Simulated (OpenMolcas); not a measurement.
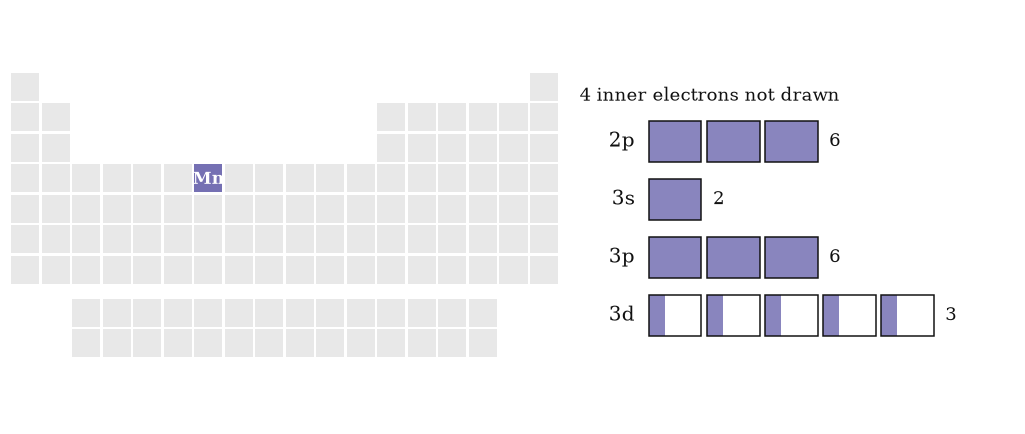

*Left, the place of manganese in the periodic table; right, the outer shells of the leading configuration of the lowest level: a box for each of the 2l + 1 orbitals, shaded by the share of the shell that is filled, with the electron count at the right.*

**Multiconfigurational calculation for Mn⁴⁺**

- system: Mn⁴⁺, among 5 point charges of −2 e at 2.01 Å, square pyramid (C4v), axial distortion 0.98, whose field is part of the energies.
- method: state-averaged SS-CASPT2, IPEA shift 0.25, imaginary shift 0.1 hartree, closed shells 3s 3p correlated, active space 3 electrons in the shell 3d, basis ANO-RCC-VTZP, DKH2 scalar Hamiltonian, spin-orbit coupling by RASSI with atomic mean-field integrals (OpenMolcas)

Input file:
```
&GATEWAY
Coord
1

Mn 0.0 0.0 0.0
Basis=ANO-RCC-VTZP
Group=NoSym
NoMove
AngMom=0.0 0.0 0.0
AMFI
XField
5 Angstrom 0
2.010000 0.000000 0.000000 -2.000000
0.000000 2.010000 0.000000 -2.000000
-2.010000 0.000000 0.000000 -2.000000
0.000000 -2.010000 0.000000 -2.000000
0.000000 0.000000 1.969800 -2.000000
&SEWARD
&RASSCF
FileOrb=start.orb
Symmetry=1
Spin=4
nActEl=3 0 0
Inactive=9
Ras2=5
CIRoot=10 10 1
SDav=10
CIMx=300
Iter=120 100
PrWF=0.3
OrbListing=Nothing
MaxOrb=0
>>> COPY $Project.JobIph JOB001
&RASSCF
FileOrb=start.orb
Symmetry=1
Spin=2
nActEl=3 0 0
Inactive=9
Ras2=5
CIRoot=40 40 1
SDav=40
CIMx=300
Iter=120 100
PrWF=0.3
OrbListing=Nothing
MaxOrb=0
>>> COPY $Project.JobIph JOB002
&RASSI
NrOfJobIphs=2 10 40
1 2 3 4 5 6 7 8 9 10
1 2 3 4 5 6 7 8 9 10 11 12 13 14 15 16 17 18 19 20 21 22 23 24 25 26 27
28 29 30 31 32 33 34 35 36 37 38 39 40
IphNames
JOB001
JOB002
EJob
SpinOrbit
DIPRint=1.0
SOCoupling=1000.0
Subsets=2
Property=9
'ANGMOM' 1 'ANGMOM' 2 'ANGMOM' 3 'MLTPL  1' 1 'MLTPL  1' 2 'MLTPL  1' 3
'AMFI' 1 'AMFI' 2 'AMFI' 3
SOProperty=3
'ANGMOM' 1 'ANGMOM' 2 'ANGMOM' 3
>>> COPY JOB001 $Project.JobIph
&CASPT2
Multistate=10 1 2 3 4 5 6 7 8 9 10
NoMult
Frozen=5
IPEA=0.25
Imaginary=0.1
MaxIter=60
WThr=0.0 0.3 0.05
PrWF=0.5
NoMix
>>> COPY JOB002 $Project.JobIph
&CASPT2
Multistate=40 1 2 3 4 5 6 7 8 9 10 11 12 13 14 15 16 17 18 19 20 21 22
23 24 25 26 27 28 29 30 31 32 33 34 35 36 37 38 39 40
NoMult
Frozen=5
IPEA=0.25
Imaginary=0.1
MaxIter=60
WThr=0.0 0.3 0.05
PrWF=0.5
NoMix
```

The file start.orb holds starting orbitals from an earlier step. A driver script formed the levels outside the program, from RASSI's spin-orbit matrix and the CASPT2 energies (for multi-state variants, the effective Hamiltonian), averaged over the components of each term or state. The log and the time are those of the CASPT2 step.

Command:
```bash
OMP_NUM_THREADS=1 MOLCAS_MEM=1689 MOLCAS_PROJECT=a pymolcas a.inp > a.log  # once for each step of the input, in one work folder
```

The program's output (extracts):
```
--- CASPT2 ---
Orbital specifications:
      -----------------------

      Symmetry species                           1
                                                 a
      Frozen orbitals                            5
      Inactive orbitals                          4
      Active orbitals                            5
      Secondary orbitals                        45
      Deleted orbitals                           0
      Number of basis functions                 59
Type of calculation                        SS-CASPT2
      Fock operator                              state-specific
      IPEA shift                                 0.25
      Real shift                                 0.00
      Imaginary shift                            0.10
      The input orbitals will be transformed to quasi-canonical
Reference energy:       -1164.1593264760
      E2 (Non-variational):      -0.3243309429
      Shift correction:          -0.0000548930
      E2 (Variational):          -0.3243858359
      Total energy:           -1164.4837123119
      Residual norm:              0.0000003610
      Reference weight:           0.96269
      Contributions to the CASPT2 correlation energy
      Active & Virtual Only:         -0.0190493586
      One Inactive Excited:          -0.1488973140
      Two Inactive Excited:          -0.1563842703
Reference energy:       -1164.1555935967
      E2 (Non-variational):      -0.3273325745
      Shift correction:          -0.0000582170
      E2 (Variational):          -0.3273907915
      Total energy:           -1164.4829843882
      Residual norm:              0.0000002173
      Reference weight:           0.96176
      Contributions to the CASPT2 correlation energy
      Active & Virtual Only:         -0.0197495126
      One Inactive Excited:          -0.1502026803
      Two Inactive Excited:          -0.1573803815
::    CASPT2 Root  1     Total energy:  -1164.48371231
::    CASPT2 Root  2     Total energy:  -1164.48298439
::    CASPT2 Root  3     Total energy:  -1164.48298439
::    CASPT2 Root  4     Total energy:  -1164.47252606
::    CASPT2 Root  5     Total energy:  -1164.47416356
::    CASPT2 Root  6     Total energy:  -1164.47181665
::    CASPT2 Root  7     Total energy:  -1164.47181665
::    CASPT2 Root  8     Total energy:  -1164.41365915
::    CASPT2 Root  9     Total energy:  -1164.39142326
::    CASPT2 Root 10     Total energy:  -1164.39142328
--- CASPT2 ---
Orbital specifications:
      -----------------------

      Symmetry species                           1
                                                 a
      Frozen orbitals                            5
      Inactive orbitals                          4
      Active orbitals                            5
      Secondary orbitals                        45
      Deleted orbitals                           0
      Number of basis functions                 59
Type of calculation                        SS-CASPT2
      Fock operator                              state-specific
      IPEA shift                                 0.25
      Real shift                                 0.00
      Imaginary shift                            0.10
      The input orbitals will be transformed to quasi-canonical
Reference energy:       -1164.0642018645
      E2 (Non-variational):      -0.3400360003
      Shift correction:          -0.0000730006
      E2 (Variational):          -0.3401090009
      Total energy:           -1164.4043108654
      Residual norm:              0.0000001850
      Reference weight:           0.95889
      Contributions to the CASPT2 correlation energy
      Active & Virtual Only:         -0.0260780544
      One Inactive Excited:          -0.1542875739
      Two Inactive Excited:          -0.1596703720
Reference energy:       -1164.0628190014
      E2 (Non-variational):      -0.3402007722
      Shift correction:          -0.0000695357
      E2 (Variational):          -0.3402703079
      Total energy:           -1164.4030893093
      Residual norm:              0.0000002215
      Reference weight:           0.95892
      Contributions to the CASPT2 correlation energy
      Active & Virtual Only:         -0.0261453166
      One Inactive Excited:          -0.1541645163
      Two Inactive Excited:          -0.1598909393
::    CASPT2 Root  1     Total energy:  -1164.40431087
::    CASPT2 Root  2     Total energy:  -1164.40308931
::    CASPT2 Root  3     Total energy:  -1164.40308931
::    CASPT2 Root  4     Total energy:  -1164.40048051
::    CASPT2 Root  5     Total energy:  -1164.39815164
::    CASPT2 Root  6     Total energy:  -1164.39541565
::    CASPT2 Root  7     Total energy:  -1164.39658289
::    CASPT2 Root  8     Total energy:  -1164.39658289
::    CASPT2 Root  9     Total energy:  -1164.39566110
::    CASPT2 Root 10     Total energy:  -1164.37901387
::    CASPT2 Root 11     Total energy:  -1164.37917476
::    CASPT2 Root 12     Total energy:  -1164.37917476
::    CASPT2 Root 13     Total energy:  -1164.37737157
::    CASPT2 Root 14     Total energy:  -1164.37343096
::    CASPT2 Root 15     Total energy:  -1164.37760769
::    CASPT2 Root 16     Total energy:  -1164.37760769
::    CASPT2 Root 17     Total energy:  -1164.36347716
::    CASPT2 Root 18     Total energy:  -1164.36347717
::    CASPT2 Root 19     Total energy:  -1164.37267725
::    CASPT2 Root 20     Total energy:  -1164.36969585
::    CASPT2 Root 21     Total energy:  -1164.36895639
::    CASPT2 Root 22     Total energy:  -1164.35838706
::    CASPT2 Root 23     Total energy:  -1164.35661277
::    CASPT2 Root 24     Total energy:  -1164.35661276
::    CASPT2 Root 25     Total energy:  -1164.35058570
::    CASPT2 Root 26     Total energy:  -1164.34496788
::    CASPT2 Root 27     Total energy:  -1164.34496788
::    CASPT2 Root 28     Total energy:  -1164.34463070
::    CASPT2 Root 29     Total energy:  -1164.29426375
::    CASPT2 Root 30     Total energy:  -1164.29326803
```

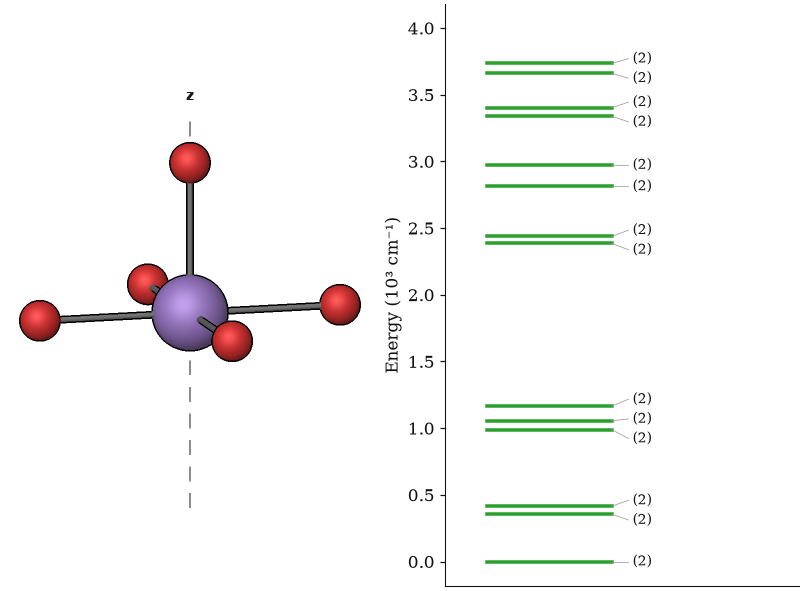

*Mn⁴⁺ (3d³) among 5 point charges of −2 e at 2.01 Å, arranged as: square pyramid (C4v), axial distortion 0.98, with its levels. Labels give the representation in O, Td, D4 or D3 as the site allows (double group for half-integer spin) where it could be assigned and, in brackets, the degeneracy; spin-free states, where drawn, share the zero of the spin-orbit levels.*

The ground level is a Kramers doublet, 100 % from states of spin multiplicity 4. Its principal g values are 1.26, 1.97 and 1.97. The next level lies at 355 cm⁻¹.

Key numbers:

- outcome: converged
- energy of the lowest spin-free term: −1164.48371 hartree
- energy of the lowest spin-orbit level: −1164.48658 hartree
- CASPT2 correlation energy: −0.3244 hartree
- largest spread among components of a term: 0.0 cm⁻¹
- lowest reference weight: 0.953
- hardware: 1 thread of Arm Neoverse V1, 24 GiB of memory available, shared host
- wall time: 13 s

Remarks:

Limits: point charges lack covalency, field too small at true ligand charges.
